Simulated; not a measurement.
**BH3 (triplet): correlated methods under varied settings at distance B1–H4 = 4.390 Å**

Aim: run BH3 (triplet) at one geometry under a spread of methods and options, and see what each costs and gives.

Method: the settings change from run to run; program: unnamed code, Gaussian basis.

18 further runs of the same task are left out: 14 that didn't finish, 4 set aside as unsound or not needed.

## 1. What is computed

The geometry derives from a PBE0/def2-TZVP stationary point (not a proven minimum). One bond is set to the value named and the two fragments are kept rigid.

4 atoms, charge 0, spin multiplicity 3.

Atoms are counted from 1 here; the program's logs count them from 0.

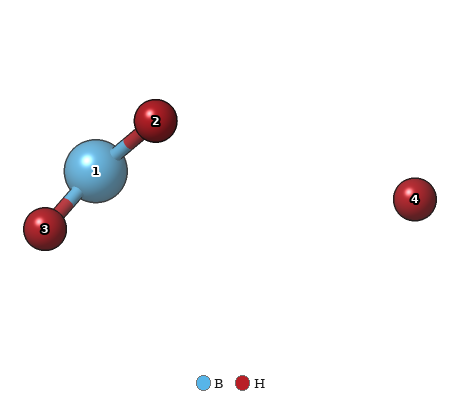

The geometry (boron blue, hydrogen red); atoms are numbered from 1 in the order of the file.

## 2. CASSCF(4,7)/cc-pVDZ

in.yaml

```yaml
crystal:
  periodic: [false, false, false]
  atoms:
    - {symbol: B, position_ang: [-0.190258, 0.095348, 0.280199]}
    - {symbol: H, position_ang: [0.236052, 0.634426, -0.800740]}
    - {symbol: H, position_ang: [0.534121, 0.095292, 1.219769]}
    - {symbol: H, position_ang: [1.270508, -1.752405, -3.424402]}
basis:
  gaussian: {orbitals: cc-pVDZ}
magnetization: {spin_polarized: false, initial_magnetization: 2}
correlation: {active_space: {window: {electrons: 4, orbitals: 7}}}
scf: {lower_state_search: full}
```

Started as:

```sh
> dft run in.yaml --threads 1 --pin off --events-out ev --progress --plain --max-ram 2393MiB
```

Log:

```text
Functional definition: HF
  name "HF"
  cite "Fock, Z. Phys. 61, 126 (1930) doi:10.1007/BF01340294"
  parent pbe
  exchange = exact_x
  correlation = 0
262 factors; integrals over basis functions are off by at most 1.0e-3 eV
mean field evaluation 1: about -713.2136 eV, gradient 9.7e0 eV
mean field evaluation 2: about -713.2137 eV, gradient 9.7e0 eV
mean field evaluation 4: about -714.2057 eV, gradient 5.6e-1 eV
mean field evaluation 8: about -714.2108 eV, gradient 1.2e-3 eV
mean field evaluation 16: about -696.8531 eV, gradient 3.3e1 eV
mean field evaluation 32: about -714.2107 eV, gradient 9.9e-2 eV
mean field -714.21082828 eV, -26.2467638297 hartree, gradient 3.0e-6 eV, S^2 2.000000; 4 other end points of the search recorded, 0 dependent functions left out
reference -714.21082828 eV, -26.2467638297 hartree; 5, 3 occupied and 24, 26 virtual orbitals, 262 factors
state -715.08147006 eV, -26.2787593251 hartree
Total energy: -715.08147006 eV, -26.2787593251 hartree
```

It took 0.6 s on 1 thread of Arm Neoverse V2, shared host.

From the report: 441 determinants; active occupations 1.96, 1.00, 1.00, 0.02, 0.01, 0.01, 0.00.

## 3. MP2 on UHF/6-31G

in.yaml

```yaml
crystal:
  periodic: [false, false, false]
  atoms:
    - {symbol: B, position_ang: [-0.190258, 0.095348, 0.280199]}
    - {symbol: H, position_ang: [0.236052, 0.634426, -0.800740]}
    - {symbol: H, position_ang: [0.534121, 0.095292, 1.219769]}
    - {symbol: H, position_ang: [1.270508, -1.752405, -3.424402]}
basis:
  gaussian: {orbitals: 6-31G}
magnetization: {spin_polarized: true, initial_magnetization: 2}
correlation: {method: mp2, electrons: all}
output: {forces: true}
```

The command is unchanged.

Log:

```text
Functional definition: HF
  name "HF"
  cite "Fock, Z. Phys. 61, 126 (1930) doi:10.1007/BF01340294"
  parent pbe
  exchange = exact_x
  correlation = 0
223 factors; integrals over basis functions are off by at most 2.9e-4 eV
mean field evaluation 1: about -713.0442 eV, gradient 7.4e0 eV
mean field evaluation 2: about -713.0418 eV, gradient 7.4e0 eV
mean field evaluation 4: about -713.8045 eV, gradient 7.7e-1 eV
mean field evaluation 8: about -713.8191 eV, gradient 4.9e-4 eV
mean field -713.81910929 eV, -26.2323684224 hartree, gradient 2.1e-6 eV, S^2 2.002022; 0 other end points of the search recorded, 0 dependent functions left out
reference -713.81910929 eV, -26.2323684224 hartree; 5, 3 occupied and 10, 12 virtual orbitals, 223 factors
second order -1.10116580 eV of doubles, -0.00000000 eV of singles
the calculation of the forces begins
Total energy: -714.92027509 eV, -26.2728355193 hartree
Atom 0 at    -0.190258     0.095348     0.280199 Å, force     0.929558     0.946266    -1.665534 eV/Å
Atom 1 at     0.236052     0.634426    -0.800740 Å, force    -0.852247    -0.759482     1.198770 eV/Å
Atom 2 at     0.534121     0.095292     1.219769 Å, force    -0.077113    -0.186812     0.466290 eV/Å
Atom 3 at     1.270508    -1.752405    -3.424402 Å, force    -0.000198     0.000028     0.000474 eV/Å
Dipole moment:     0.028955     0.004380     0.023243 e Å
```

Run time: 0.12 s. Hardware: 1 thread of Arm Neoverse V2, shared host.

From the report: ⟨S²⟩ of the determinant 2.002 (pure triplet: 2.00).

## 4. CCSD/cc-pVDZ

Changes to in.yaml since step 3:

```diff
@@ -8,5 +8,5 @@
 basis:
-  gaussian: {orbitals: 6-31G}
+  gaussian: {orbitals: cc-pVDZ}
 magnetization: {spin_polarized: true, initial_magnetization: 2}
-correlation: {method: mp2, electrons: all}
-output: {forces: true}
+hamiltonian: {xc: {name: PBE}}
+correlation: {method: ccsd, electrons: all, diis_vectors: 1}
```

Same command.

Log:

```text
Functional definition: PBE
  name "PBE"
  cite "Perdew, Burke & Ernzerhof, Phys. Rev. Lett. 77, 3865 (1996) doi:10.1103/PhysRevLett.77.3865"
  parent pbe
  parameter kappa = 0.804
  parameter beta = 0.06672455060314922
  exchange = pbe_x(kappa = kappa, mu = beta*pi^2/3)
  correlation = pbe_c(beta = beta)
262 factors; integrals over basis functions are off by at most 1.0e-3 eV
mean field evaluation 1: about -716.9127 eV, gradient 8.0e0 eV
mean field evaluation 2: about -716.9111 eV, gradient 8.0e0 eV
mean field evaluation 4: about -717.5175 eV, gradient 8.3e-1 eV
mean field evaluation 8: about -717.5228 eV, gradient 4.0e-3 eV
mean field evaluation 16: about -715.9589 eV, gradient 3.4e0 eV
mean field -717.52283228 eV, -26.3684777320 hartree, gradient 4.7e-6 eV, S^2 2.001319; 0 other end points of the search recorded, 0 dependent functions left out
reference -714.11987857 eV, -26.2434214895 hartree; 5, 3 occupied and 24, 26 virtual orbitals, 262 factors
second order -1.91137472 eV of doubles, -0.09405085 eV of singles
cycle   1  -2.38845661 eV  change   -3.8e-1 eV  update   4.1e-2
cycle   2  -2.51678467 eV  change   -1.3e-1 eV  update   1.4e-2
cycle   3  -2.52351023 eV  change   -6.7e-3 eV  update   3.7e-3
cycle   4  -2.52442040 eV  change   -9.1e-4 eV  update   1.7e-3
cycle   5  -2.52361575 eV  change    8.0e-4 eV  update   5.3e-4
cycle   6  -2.52314475 eV  change    4.7e-4 eV  update   2.0e-4
cycle   7  -2.52301948 eV  change    1.3e-4 eV  update   6.5e-5
cycle   8  -2.52295461 eV  change    6.5e-5 eV  update   3.3e-5
cycle   9  -2.52294060 eV  change    1.4e-5 eV  update   1.5e-5
cycle  10  -2.52293680 eV  change    3.8e-6 eV  update   8.0e-6
Total energy: -716.64281536 eV, -26.3361377067 hartree
```

Wall time 0.75 s (1 thread of Arm Neoverse V2, shared host).

From the report: ⟨S²⟩ of the determinant 2.001 (pure triplet: 2.00); correlation -2.5229 eV; T1 0.012; largest double amplitude 0.04. The orbitals are Kohn-Sham ones, so correlation energy and T1 don't compare with those on Hartree-Fock orbitals.

## 5. BCCD on UHF/cc-pVDZ

Changes to in.yaml since step 4:

```diff
@@ -10,3 +10,4 @@
 magnetization: {spin_polarized: true, initial_magnetization: 2}
-hamiltonian: {xc: {name: PBE}}
-correlation: {method: ccsd, electrons: all, diis_vectors: 1}
+correlation: {method: bccd, electrons: outside_noble_gas}
+accuracy: high
+output: {forces: true}
```

Launched as before.

Log:

```text
Functional definition: HF
  name "HF"
  cite "Fock, Z. Phys. 61, 126 (1930) doi:10.1007/BF01340294"
  parent pbe
  exchange = exact_x
  correlation = 0
549 factors; integrals over basis functions are off by at most 3.1e-9 eV
mean field evaluation 1: about -713.3497 eV, gradient 8.0e0 eV
mean field evaluation 2: about -713.3499 eV, gradient 8.0e0 eV
mean field evaluation 4: about -714.2288 eV, gradient 7.2e-1 eV
mean field evaluation 8: about -714.2414 eV, gradient 3.1e-3 eV
mean field evaluation 16: about -714.2386 eV, gradient 3.3e-1 eV
mean field evaluation 32: about -712.4774 eV, gradient 3.3e-4 eV
mean field -714.24141156 eV, -26.2478877446 hartree, gradient 1.8e-8 eV, S^2 2.002629; 1 other end points of the search recorded, 0 dependent functions left out
determinant -714.24141156 eV, -26.2478877446 hartree, with singles and doubles -716.61118039 eV, -26.3349751427 hartree
determinant -712.47739379 eV, -26.1830612872 hartree, with singles and doubles -715.00511895 eV, -26.2759534734 hartree
1 core orbitals not correlated: weight in the atoms' cores, before any rotation towards them, 1.000 or more for the frozen orbitals, at most 0.000 for the correlated occupied ones
reference -714.24141156 eV, -26.2478877446 hartree; 4, 2 occupied and 24, 26 virtual orbitals, 549 factors
second order -1.81759819 eV of doubles, -0.00000000 eV of singles
cycle   1  -2.35995151 eV  change   -1.1e-1 eV  update   1.2e-2
cycle   2  -2.36351071 eV  change   -3.6e-3 eV  update   3.9e-3
cycle   3  -2.36551320 eV  change   -2.0e-3 eV  update   1.2e-3
cycle   4  -2.36590086 eV  change   -3.9e-4 eV  update   4.4e-4
cycle   5  -2.36594080 eV  change   -4.0e-5 eV  update   1.5e-4
cycle   6  -2.36596808 eV  change   -2.7e-5 eV  update   3.9e-5
cycle   7  -2.36597183 eV  change   -3.8e-6 eV  update   1.2e-5
cycle   8  -2.36597061 eV  change    1.2e-6 eV  update   5.7e-6
cycle   9  -2.36596948 eV  change    1.1e-6 eV  update   2.5e-6
cycle  10  -2.36596930 eV  change    1.8e-7 eV  update   8.8e-7
cycle  11  -2.36596928 eV  change    2.3e-8 eV  update   3.5e-7
cycle  12  -2.36596927 eV  change    1.3e-8 eV  update   1.9e-7
cycle  13  -2.36596923 eV  change    3.4e-8 eV  update   9.9e-8
cycle  14  -2.36596924 eV  change   -1.3e-8 eV  update   5.1e-8
cycle  15  -2.36596924 eV  change    1.3e-9 eV  update   3.0e-8
cycle  16  -2.36596924 eV  change    5.3e-9 eV  update   2.2e-8
cycle  17  -2.36596923 eV  change    5.0e-9 eV  update   1.7e-8
cycle  18  -2.36596916 eV  change    7.5e-8 eV  update   4.7e-8
cycle  19  -2.36596914 eV  change    2.2e-8 eV  update   1.8e-8
cycle  20  -2.36596914 eV  change   1.7e-10 eV  update   7.1e-9
cycle  21  -2.36596914 eV  change   -1.4e-9 eV  update   4.6e-9
cycle  22  -2.36596914 eV  change  -1.0e-10 eV  update   3.0e-9
cycle  23  -2.36596914 eV  change  -1.0e-10 eV  update   1.8e-9
cycle  24  -2.36596914 eV  change  -9.2e-11 eV  update   1.1e-9
cycle  25  -2.36596914 eV  change  -4.5e-11 eV  update  4.9e-10
the calculation of the forces begins
Total energy: -716.60738070 eV, -26.3348355067 hartree
Atom 0 at    -0.190258     0.095348     0.280199 Å, force     0.684474     0.857895    -1.714452 eV/Å
Atom 1 at     0.236052     0.634426    -0.800740 Å, force    -0.785470    -0.664937     1.000683 eV/Å
Atom 2 at     0.534121     0.095292     1.219769 Å, force     0.100897    -0.192452     0.713988 eV/Å
Atom 3 at     1.270508    -1.752405    -3.424402 Å, force     0.000098    -0.000506    -0.000219 eV/Å
Dipole moment:     0.060626     0.019255     0.019085 e Å
```

Wall time 1.7 s (1 thread of Arm Neoverse V2, shared host).

From the report: ⟨S²⟩ of the determinant 2.003 (pure triplet: 2.00); correlation -2.3660 eV; largest double amplitude 0.04.

## 6. MP2 on ROHF/def2-SVP

in.yaml

```yaml
crystal:
  periodic: [false, false, false]
  atoms:
    - {symbol: B, position_ang: [-0.190258, 0.095348, 0.280199]}
    - {symbol: H, position_ang: [0.236052, 0.634426, -0.800740]}
    - {symbol: H, position_ang: [0.534121, 0.095292, 1.219769]}
    - {symbol: H, position_ang: [1.270508, -1.752405, -3.424402]}
basis:
  gaussian: {orbitals: def2-SVP}
magnetization: {spin_polarized: false, initial_magnetization: 2}
correlation: {method: mp2, electrons: valence}
scf: {lower_state_search: off}
```

Launched as before.

Log:

```text
Functional definition: HF
  name "HF"
  cite "Fock, Z. Phys. 61, 126 (1930) doi:10.1007/BF01340294"
  parent pbe
  exchange = exact_x
  correlation = 0
these checks for a lower state are left out or cut short: stability, starts, cluster_reference, orbital_swaps, neighbouring_geometries, increment
302 factors; integrals over basis functions are off by at most 9.0e-4 eV
mean field evaluation 1: about -712.6326 eV, gradient 9.7e0 eV
mean field evaluation 2: about -712.6328 eV, gradient 9.7e0 eV
mean field evaluation 4: about -713.6105 eV, gradient 5.4e-1 eV
mean field evaluation 8: about -713.6150 eV, gradient 1.3e-3 eV
mean field -713.61501572 eV, -26.2248681220 hartree, gradient 3.3e-6 eV, S^2 2.000000; 0 other end points of the search recorded, 0 dependent functions left out
1 core orbitals not correlated: weight in the atoms' cores, before any rotation towards them, 1.000 or more for the frozen orbitals, at most 0.000 for the correlated occupied ones
reference -713.61501572 eV, -26.2248681220 hartree; 4, 2 occupied and 24, 26 virtual orbitals, 302 factors
second order -1.82041499 eV of doubles, -0.01876099 eV of singles
Total energy: -715.45419169 eV, -26.2924565924 hartree
Checks for a lower state left out: stability, starts, cluster_reference, orbital_swaps, neighbouring_geometries, increment
```

Run time: 0.09 s. Hardware: 1 thread of Arm Neoverse V2, shared host.

## 7. CCSDT(Q) on ROHF/6-31G

Changes to in.yaml since step 6:

```diff
@@ -8,5 +8,4 @@
 basis:
-  gaussian: {orbitals: def2-SVP}
+  gaussian: {orbitals: 6-31G}
 magnetization: {spin_polarized: false, initial_magnetization: 2}
-correlation: {method: mp2, electrons: valence}
-scf: {lower_state_search: off}
+correlation: {method: ccsdt_q, electrons: valence}
```

The command is unchanged.

Log:

```text
Functional definition: HF
  name "HF"
  cite "Fock, Z. Phys. 61, 126 (1930) doi:10.1007/BF01340294"
  parent pbe
  exchange = exact_x
  correlation = 0
329 factors; integrals over basis functions are off by at most 1.4e-7 eV
mean field evaluation 1: about -712.9454 eV, gradient 9.3e0 eV
mean field evaluation 2: about -712.9424 eV, gradient 9.3e0 eV
mean field evaluation 4: about -713.8051 eV, gradient 4.6e-1 eV
mean field evaluation 8: about -713.8069 eV, gradient 7.3e-4 eV
mean field evaluation 16: about -711.9004 eV, gradient 2.9e0 eV
mean field evaluation 32: about -711.9611 eV, gradient 9.4e-2 eV
mean field -713.80685389 eV, -26.2319180447 hartree, gradient 2.7e-6 eV, S^2 2.000000; 1 other end points of the search recorded, 0 dependent functions left out
determinant -713.80685389 eV, -26.2319180447 hartree, with singles and doubles -715.29516685 eV, -26.2866125373 hartree
determinant -711.95980178 eV, -26.1640401317 hartree, with singles and doubles -713.73321287 eV, -26.2292117871 hartree
1 core orbitals not correlated: weight in the atoms' cores, before any rotation towards them, 1.000 or more for the frozen orbitals, at most 0.000 for the correlated occupied ones
reference -713.80685389 eV, -26.2319180447 hartree; 4, 2 occupied and 10, 12 virtual orbitals, 329 factors
second order -1.07421258 eV of doubles, -0.00649519 eV of singles
cycle   1  -1.35587070 eV  change   -2.8e-1 eV  update   4.1e-2
cycle   2  -1.49950958 eV  change   -1.4e-1 eV  update   1.8e-2
cycle   3  -1.51350007 eV  change   -1.4e-2 eV  update   5.5e-3
cycle   4  -1.51386574 eV  change   -3.7e-4 eV  update   1.5e-3
cycle   5  -1.51371818 eV  change    1.5e-4 eV  update   3.3e-4
cycle   6  -1.51390610 eV  change   -1.9e-4 eV  update   1.2e-4
cycle   7  -1.51390769 eV  change   -1.6e-6 eV  update   3.5e-5
cycle   8  -1.51389430 eV  change    1.3e-5 eV  update   1.6e-5
cycle   9  -1.51389715 eV  change   -2.9e-6 eV  update   6.3e-6
cycle  10  -1.51389811 eV  change   -9.6e-7 eV  update   3.3e-6
cycle  11  -1.51389787 eV  change    2.4e-7 eV  update   1.7e-6
cycle  12  -1.51389701 eV  change    8.6e-7 eV  update   1.1e-6
cycle  13  -1.51389704 eV  change   -3.0e-8 eV  update   6.6e-7
perturbative correction -0.00023445 eV, -0.0000086159 hartree
Total energy: -715.32098538 eV, -26.2875613507 hartree
```

Wall time 0.45 s (1 thread of Arm Neoverse V2, shared host).

From the report: correlation -1.5141 eV; T1 0.008; largest double amplitude 0.05.

## 8. MRCISD+Q(4,5)/def2-mTZVP

Changes to in.yaml since step 7:

```diff
@@ -8,4 +8,4 @@
 basis:
-  gaussian: {orbitals: 6-31G}
+  gaussian: {orbitals: def2-mTZVP}
 magnetization: {spin_polarized: false, initial_magnetization: 2}
-correlation: {method: ccsdt_q, electrons: valence}
+correlation: {method: fic_mrcisd_q, electrons: all, active_space: {window: {electrons: 4, orbitals: 5}}}
```

The command is unchanged.

Log:

```text
Functional definition: HF
  name "HF"
  cite "Fock, Z. Phys. 61, 126 (1930) doi:10.1007/BF01340294"
  parent pbe
  exchange = exact_x
  correlation = 0
284 factors; integrals over basis functions are off by at most 9.4e-4 eV
mean field evaluation 1: about -713.1881 eV, gradient 9.8e0 eV
mean field evaluation 2: about -713.1872 eV, gradient 9.7e0 eV
mean field evaluation 4: about -714.2838 eV, gradient 6.3e-1 eV
mean field evaluation 8: about -714.2894 eV, gradient 8.1e-5 eV
mean field -714.28936404 eV, -26.2496499659 hartree, gradient 1.8e-6 eV, S^2 2.000000; 0 other end points of the search recorded, 0 dependent functions left out
reference -714.28936404 eV, -26.2496499659 hartree; 5, 3 occupied and 23, 25 virtual orbitals, 284 factors
state -714.84983571 eV, -26.2702469199 hartree
contracted CI cycle   1: correlation 0.00000000 eV, 0.0000000000 hartree, residual 2.19e1 eV
contracted CI cycle   2: correlation -1.76802370 eV, -0.0649736726 hartree, residual 2.50e0 eV
contracted CI cycle   3: correlation -1.84006289 eV, -0.0676210638 hartree, residual 8.39e-1 eV
contracted CI cycle   4: correlation -1.84623317 eV, -0.0678478176 hartree, residual 2.67e-1 eV
contracted CI cycle   5: correlation -1.84703016 eV, -0.0678771064 hartree, residual 1.05e-1 eV
contracted CI cycle   6: correlation -1.84715325 eV, -0.0678816300 hartree, residual 4.62e-2 eV
contracted CI cycle   7: correlation -1.84717722 eV, -0.0678825109 hartree, residual 1.92e-2 eV
contracted CI cycle   8: correlation -1.84718182 eV, -0.0678826797 hartree, residual 8.63e-3 eV
contracted CI cycle   9: correlation -1.84718276 eV, -0.0678827144 hartree, residual 3.92e-3 eV
contracted CI cycle  10: correlation -1.84718299 eV, -0.0678827228 hartree, residual 2.08e-3 eV
contracted CI cycle  11: correlation -1.84718303 eV, -0.0678827243 hartree, residual 7.24e-4 eV
state -714.84983571 eV, -26.2702469199 hartree; corrected -716.75270735 eV, -26.3401761628 hartree
state -714.81513880 eV, -26.2689718320 hartree
contracted CI cycle   1: correlation 0.00000000 eV, 0.0000000000 hartree, residual 2.20e1 eV
contracted CI cycle   2: correlation -1.79790037 eV, -0.0660716199 hartree, residual 2.73e0 eV
contracted CI cycle   3: correlation -1.87515852 eV, -0.0689108046 hartree, residual 8.38e-1 eV
contracted CI cycle   4: correlation -1.88323231 eV, -0.0692075111 hartree, residual 3.53e-1 eV
contracted CI cycle   5: correlation -1.88451699 eV, -0.0692547218 hartree, residual 1.27e-1 eV
contracted CI cycle   6: correlation -1.88477042 eV, -0.0692640355 hartree, residual 7.07e-2 eV
contracted CI cycle   7: correlation -1.88482257 eV, -0.0692659520 hartree, residual 2.21e-2 eV
contracted CI cycle   8: correlation -1.88482966 eV, -0.0692662123 hartree, residual 1.04e-2 eV
contracted CI cycle   9: correlation -1.88483069 eV, -0.0692662504 hartree, residual 3.16e-3 eV
contracted CI cycle  10: correlation -1.88483083 eV, -0.0692662556 hartree, residual 1.38e-3 eV
state -714.81513880 eV, -26.2689718320 hartree; corrected -716.75677563 eV, -26.3403256693 hartree
state -714.81513880 eV, -26.2689718320 hartree; corrected -716.75677563 eV, -26.3403256693 hartree
the orbitals are reached from a further start. From the first start the search ends at -714.84982756 eV, -26.2702466204 hartree
WARN: the results are in doubt because another end's mean lies 0.035 eV lower, and its corrected mean 0.004 eV higher
Total energy: -716.75677563 eV, -26.3403256693 hartree
In doubt: another end's mean lies 0.035 eV lower, and its corrected mean 0.004 eV higher
```

Wall time 0.72 s (1 thread of Arm Neoverse V2, shared host).

From the report: 100 determinants; active occupations 1.97, 1.00, 1.00, 0.02, 0.01. Mind the lines of doubt at the end of the log.

(Part 1 of 2 ends here.)
